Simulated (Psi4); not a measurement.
# HOF (hypofluorous acid): B3LYP/aug-cc-pVTZ

What is the energy change on altering one bond length of HOF (hypofluorous acid) at B3LYP/aug-cc-pVTZ? 

The results are computed with Psi4 1.11.

**Experimental background.**

From NIST CCCBDB; in doubt, as an older value, an estimate or one at odds with other calculations, for the gas: dipole moment 2.23 D.

The runs below are set against these values where they give the same quantity.

## 1. The molecule

HOF: 3 atoms, total charge 0, spin state singlet. As SMILES, `OF`. Geometry: relaxed at PBE0-D4/def2-TZVP.

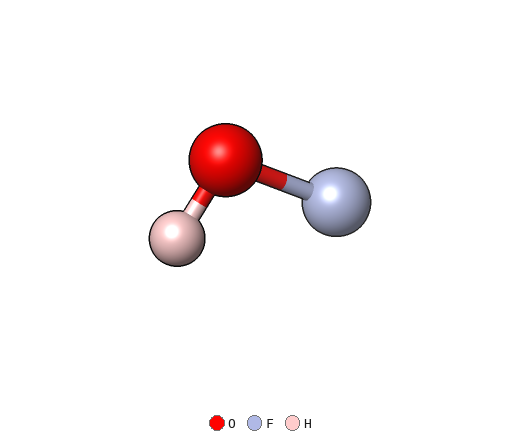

The structure, seen from a chosen angle (oxygen red, fluorine light blue, hydrogen pink).

## 2. Energy and gradient at B3LYP/aug-cc-pVTZ

The input, input.json:

```json
{
 "schema_name": "qcschema_input",
 "schema_version": 1,
 "molecule": {
  "schema_name": "qcschema_molecule",
  "schema_version": 2,
  "symbols": ["O", "F", "H"],
  "geometry": [0.81369717, -0.39748499, 0.40880445, -0.41934912, 1.91735392, -0.02074919, -0.39436694, -1.51986893, -0.38805526],
  "molecular_charge": 0,
  "molecular_multiplicity": 1,
  "fix_symmetry": "c1",
  "fix_com": true,
  "fix_orientation": true
 },
 "driver": "gradient",
 "model": {
  "method": "b3lyp",
  "basis": "aug-cc-pVTZ"
 },
 "keywords": {
  "puream": true,
  "e_convergence": 1e-09,
  "d_convergence": 1e-08,
  "scf_type": "pk",
  "dft_radial_points": 99,
  "dft_spherical_points": 590
 }
}
```

Run with:

```sh
psi4 --qcschema input.json -n 1 --memory 2200MB
```

stdout:

```text
Psi4 1.11 release

gradient() will perform analytic gradient computation.

   => Loading Basis Set <=

    Name: AUG-CC-PVTZ
    Role: ORBITAL
    Keyword: BASIS

         ---------------------------------------------------------
                                   SCF
                              RKS Reference
                        1 Threads,   2098 MiB Core
         ---------------------------------------------------------

  ==> Geometry <==

    Molecular point group: c1
    Full point group: C1

    Geometry (in Bohr), charge = 0, multiplicity = 1:

       Center              X                  Y                   Z               Mass
    ------------   -----------------  -----------------  -----------------  -----------------
         O            0.813697170000    -0.397484990000     0.408804450000    15.994914619570
         F           -0.419349120000     1.917353920000    -0.020749190000    18.998403162730
         H           -0.394366940000    -1.519868930000    -0.388055260000     1.007825032230

  Running in c1 symmetry.

  Rotational constants: A =      5.59039  B =      0.74458  C =      0.65707 [cm^-1]
  Rotational constants: A = 167595.70168  B =  22321.93775  C =  19698.33255 [MHz]
  Nuclear repulsion =   34.062701197293578

  Charge       = 0
  Multiplicity = 1
  Electrons    = 18
  Nalpha       = 9
  Nbeta        = 9

  ==> Algorithm <==

  SCF Algorithm Type is PK.
  DIIS enabled.
  MOM disabled.
  Fractional occupation disabled.
  Guess Type is SAD.
  Energy threshold   = 1.00e-09
  Density threshold  = 1.00e-08
  Integral threshold = 1.00e-12

  ==> Primary Basis <==

  Basis Set: AUG-CC-PVTZ
    Blend: AUG-CC-PVTZ
    Number of shells: 37
    Number of basis functions: 115
    Number of Cartesian functions: 135
    Spherical Harmonics?: true
    Max angular momentum: 3

  ==> DFT Potential <==

   => LibXC <=

    Version 7.1.2

   => Composite Functional: B3LYP <=

    B3LYP Hyb-GGA Exchange-Correlation Functional

    Deriv               =              1
    GGA                 =           TRUE
    Meta                =          FALSE

    Exchange Hybrid     =           TRUE
    MP2 Hybrid          =          FALSE

   => Exchange Functionals <=

    0.0800   Slater exchange
    0.7200         Becke 88

   => Exact (HF) Exchange <=

    0.2000               HF

   => Correlation Functionals <=

    0.1900   Vosko, Wilk & Nusair (VWN5_RPA)
    0.8100   Lee, Yang & Parr

   => LibXC Density Thresholds  <==

    XC_HYB_GGA_XC_B3LYP:  1.00E-15

   => Molecular Quadrature <=

    Radial Scheme          =       TREUTLER
    Pruning Scheme         =           NONE
    Nuclear Scheme         =       TREUTLER

    Blocking Scheme        =         OCTREE
    BS radius alpha        =              1
    Pruning alpha          =              1
    Radial Points          =             99
    Spherical Points       =            590
    Total Points           =         171955
    Total Blocks           =           1316
    Max Points             =            256
    Max Functions          =            115
    Weights Tolerance      =       1.00E-15

  ==> Integral Setup <==

  Using in-core PK algorithm.
   Calculation information:
      Number of atoms:                   3
      Number of AO shells:              37
      Number of primitives:             71
      Number of atomic orbitals:       135
      Number of basis functions:       115

      Integral cutoff                 1.00e-12
      Number of threads:                 1

  Performing in-core PK
  Using 44495570 doubles for integral storage.
  We computed 247456 shell quartets total.
  Whereas there are 247456 unique shell quartets.

  ==> DiskJK: Disk-Based J/K Matrices <==

    J tasked:                  Yes
    K tasked:                  Yes
    wK tasked:                  No
    Memory [MiB]:             1334
    Schwarz Cutoff:          1E-12

  Cached 33.4% of DFT collocation blocks in 0.174 [GiB].

  Minimum eigenvalue in the overlap matrix is 3.6830188329E-04.
  Reciprocal condition number of the overlap matrix is 5.8416924207E-05.
    Using symmetric orthogonalization.

  ==> Pre-Iterations <==

  SCF Guess: Superposition of Atomic Densities via on-the-fly atomic UHF (no occupation information).

   -------------------------
    Irrep   Nso     Nmo
   -------------------------
     A        115     115
   -------------------------
    Total     115     115
   -------------------------

  ==> Iterations <==

                        Total Energy        Delta E     RMS |[F,P]|

   @RKS iter SAD:  -175.22527786453028   -1.75225e+02   0.00000e+00
   @RKS iter   1:  -175.55300993077859   -3.27732e-01   3.70661e-03 ADIIS/DIIS
   @RKS iter   2:  -175.47494431936011    7.80656e-02   5.43606e-03 ADIIS/DIIS
   @RKS iter   3:  -175.60538713698989   -1.30443e-01   1.40169e-03 ADIIS/DIIS
   @RKS iter   4:  -175.61242245656132   -7.03532e-03   3.10414e-04 ADIIS/DIIS
   @RKS iter   5:  -175.61278807411259   -3.65618e-04   5.38536e-05 DIIS
   @RKS iter   6:  -175.61279968635290   -1.16122e-05   3.51088e-06 DIIS
   @RKS iter   7:  -175.61279974865519   -6.23023e-08   2.63944e-07 DIIS
   @RKS iter   8:  -175.61279974902919   -3.74001e-10   1.10089e-07 DIIS
   @RKS iter   9:  -175.61279974908837   -5.91740e-11   8.40210e-09 DIIS
  Energy and wave function converged.

  ==> Post-Iterations <==

   Electrons on quadrature grid:
      Ntotal   =   18.0000000335 ; deviation = 3.349e-08

    Orbital Energies [Eh]
    ---------------------

    Doubly Occupied:

       1A    -24.738684     2A    -19.249022     3A     -1.271473
       4A     -0.985550     5A     -0.587593     6A     -0.516250
       7A     -0.490837     8A     -0.397966     9A     -0.331121

    Virtual:

      10A     -0.062128    11A     -0.020135    12A      0.065465
      13A      0.079127    14A      0.092885    15A      0.105386
      16A      0.151457    17A      0.165803    18A      0.173042
      19A      0.193624    20A      0.197156    21A      0.265219
      22A      0.309440    23A      0.324944    24A      0.495731
      25A      0.570250    26A      0.586022    27A      0.587033
      28A      0.617462    29A      0.682647    30A      0.692909
      31A      0.718283    32A      0.748522    33A      0.762656
      34A      0.813064    35A      0.837103    36A      0.844450
      37A      0.874927    38A      0.884271    39A      0.923649
      40A      0.941362    41A      0.987970    42A      1.030408
      43A      1.182409    44A      1.294621    45A      1.312668
      46A      1.341771    47A      1.462506    48A      1.534221
      49A      1.751829    50A      1.817579    51A      1.862947
      52A      1.949534    53A      1.950825    54A      2.063063
      55A      2.095948    56A      2.140582    57A      2.221597
      58A      2.278985    59A      2.322973    60A      2.441281
      61A      2.505902    62A      2.536109    63A      2.609316
      64A      2.624495    65A      2.715662    66A      2.761366
      67A      2.851887    68A      2.863166    69A      3.022250
      70A      3.029306    71A      3.064898    72A      3.288554
      73A      3.332466    74A      3.344672    75A      3.633444
      76A      3.845556    77A      3.959954    78A      3.972475
      79A      4.012799    80A      4.287368    81A      4.364157
      82A      4.420165    83A      4.745423    84A      4.801014
      85A      4.867683    86A      4.916569    87A      5.039895
      88A      5.549608    89A      5.855347    90A      6.159061
      91A      6.222551    92A      6.227561    93A      6.432102
      94A      6.646247    95A      6.690482    96A      6.699542
      97A      6.752185    98A      6.825488    99A      7.087594
     100A      7.244014   101A      7.560910   102A      8.288849
     103A      8.307449   104A      8.416491   105A      8.461259
     106A      8.641080   107A      8.699652   108A      8.705347
     109A      8.757326   110A      8.815124   111A      8.925187
     112A      9.047106   113A      9.372906   114A     13.155967
     115A     14.154980

    Final Occupation by Irrep:
              A
    DOCC [     9 ]
    NA   [     9 ]
    NB   [     9 ]

  @RKS Final Energy:  -175.61279974908837

   => Energetics <=

    Nuclear Repulsion Energy =             34.0627011972935776
    One-Electron Energy =                -311.0087223057931283
    Two-Electron Energy =                 116.9472815812938791
    DFT Exchange-Correlation Energy =     -15.6140602218826796
    Empirical Dispersion Energy =           0.0000000000000000
    VV10 Nonlocal Energy =                  0.0000000000000000
    Total Energy =                       -175.6127997490883672

Computation Completed

Properties will be evaluated at   0.000000,   0.000000,   0.000000 [a0]

Properties computed using the SCF density matrix

 Multipole Moments:

 ------------------------------------------------------------------------------------
     Multipole            Electronic (a.u.)      Nuclear  (a.u.)        Total (a.u.)
 ------------------------------------------------------------------------------------

 L = 1.  Multiply by 2.5417464519 to convert [e a0] to [Debye]
 Dipole X            :         -2.6722342            2.3410683           -0.3311659
 Dipole Y            :        -13.1773838           12.5564364           -0.6209474
 Dipole Z            :         -2.9488239            2.6956376           -0.2531863
 Magnitude           :                                                    0.7478969

 ------------------------------------------------------------------------------------

	total time  =          9 seconds =       0.15 minutes

         ------------------------------------------------------------
                                   SCF GRAD
         ------------------------------------------------------------

  ==> Geometry <==

    Molecular point group: c1
    Full point group: C1

    Geometry (in Bohr), charge = 0, multiplicity = 1:

       Center              X                  Y                   Z               Mass
    ------------   -----------------  -----------------  -----------------  -----------------
         O            0.813697170000    -0.397484990000     0.408804450000    15.994914619570
         F           -0.419349120000     1.917353920000    -0.020749190000    18.998403162730
         H           -0.394366940000    -1.519868930000    -0.388055260000     1.007825032230

  Nuclear repulsion =   34.062701197293578

  ==> Basis Set <==

  Basis Set: AUG-CC-PVTZ
    Blend: AUG-CC-PVTZ
    Number of shells: 37
    Number of basis functions: 115
    Number of Cartesian functions: 135
    Spherical Harmonics?: true
    Max angular momentum: 3

  ==> DirectJKGrad: Integral-Direct SCF Gradients <==

    Gradient:                    1
    J tasked:                  Yes
    K tasked:                  Yes
    wK tasked:                  No
    Integrals threads:           1
    Schwarz Cutoff:          1E-12

  ==> DFT Potential <==

   => LibXC <=

    Version 7.1.2

   => Composite Functional: B3LYP <=

    B3LYP Hyb-GGA Exchange-Correlation Functional

    Deriv               =              1
    GGA                 =           TRUE
    Meta                =          FALSE

    Exchange Hybrid     =           TRUE
    MP2 Hybrid          =          FALSE

   => Exchange Functionals <=

    0.0800   Slater exchange
    0.7200         Becke 88

   => Exact (HF) Exchange <=

    0.2000               HF

   => Correlation Functionals <=

    0.1900   Vosko, Wilk & Nusair (VWN5_RPA)
    0.8100   Lee, Yang & Parr

   => LibXC Density Thresholds  <==

    XC_HYB_GGA_XC_B3LYP:  1.00E-15

   => Molecular Quadrature <=

    Radial Scheme          =       TREUTLER
    Pruning Scheme         =           NONE
    Nuclear Scheme         =       TREUTLER

    Blocking Scheme        =         OCTREE
    BS radius alpha        =              1
    Pruning alpha          =              1
    Radial Points          =             99
    Spherical Points       =            590
    Total Points           =         171955
    Total Blocks           =           1316
    Max Points             =            256
    Max Functions          =            115
    Weights Tolerance      =       1.00E-15

  -Total Gradient:
     Atom            X                  Y                   Z
    ------   -----------------  -----------------  -----------------
       1       -0.007641400336     0.012503836024    -0.002866265621
       2        0.006994152864    -0.014240945845     0.002313366081
       3        0.000647946841     0.001737303367     0.000553310257

	total time  =          8 seconds =       0.13 minutes

    Psi4 run time: 0:00:17.40
```

The result, in JSON:

```text
{
 "driver": "gradient",
 "model": {
  "method": "b3lyp",
  "basis": "aug-cc-pVTZ"
 },
 "success": true,
 "return_result": [-0.007641400335641202, 0.012503836024207848, -0.0028662656205156872, 0.0069941528641074835, -0.01424094584546734, 0.0023133660808442764, 0.0006479468405581612, 0.0017373033672602733, 0.0005533102571158993],
 "properties": {
  "calcinfo_nbasis": 115,
  "calcinfo_nmo": 115,
  "calcinfo_nalpha": 9,
  "calcinfo_nbeta": 9,
  "calcinfo_natom": 3,
  "nuclear_repulsion_energy": 34.06270119729358,
  "return_energy": -175.61279974908837,
  "return_gradient": [-0.007641400335641202, 0.012503836024207848, -0.0028662656205156872, 0.0069941528641074835, -0.01424094584546734, 0.0023133660808442764, 0.0006479468405581612, 0.0017373033672602733, 0.0005533102571158993],
  "scf_one_electron_energy": -311.0087223057931,
  "scf_two_electron_energy": 116.94728158129388,
  "scf_xc_energy": -15.61406022188268,
  "scf_dipole_moment": [-0.33116589627697346, -0.6209473992743622, -0.253186260900474],
  "scf_total_energy": -175.61279974908837,
  "scf_total_gradient": [-0.007641400335641202, 0.012503836024207848, -0.0028662656205156872, 0.0069941528641074835, -0.01424094584546734, 0.0023133660808442764, 0.0006479468405581612, 0.0017373033672602733, 0.0005533102571158993],
  "scf_iterations": 9
 }
}
```

It took 19 s on 1 thread of Intel Xeon Platinum 8488C (Sapphire Rapids), shared host; peak memory 0.75 GiB.

(Part 1 of 2 ends here.)
